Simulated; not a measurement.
# How the atoms of SiO₂ vibrate

Cristobalite (SiO₂), tetragonal, space group P4₁2₁2 (No. 92). The arrows show how the atoms move in two of the vibrations at the zone centre; half a period later all arrows turn round. Modes computed with LDA by linear response, at the computed lattice constants.

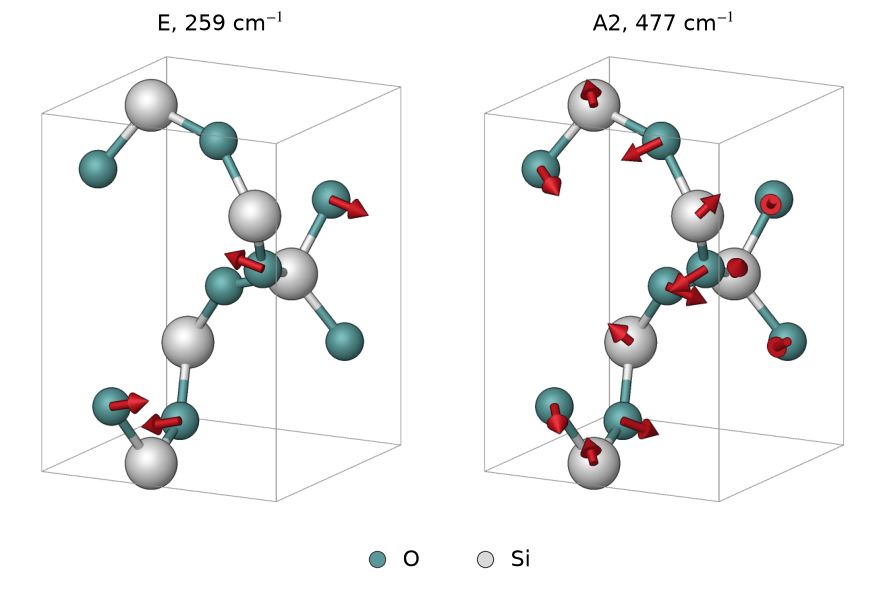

- The E mode at 259 cm⁻¹ is twofold, so the motion can also point elsewhere; in it O has 100 % of the kinetic energy.
- The A2 mode at 477 cm⁻¹: O has 69 % of the kinetic energy.
- For polar vibrations these are the transverse frequencies; the longitudinal partner, which the crystal's own electric field lifts, lies higher.

Run time: 77 s on 8 threads of Arm Neoverse N1, shared host (DFPT phonons, LDA, SiO2, 12 atoms, k-mesh 4×4×4, cutoff 420 eV).
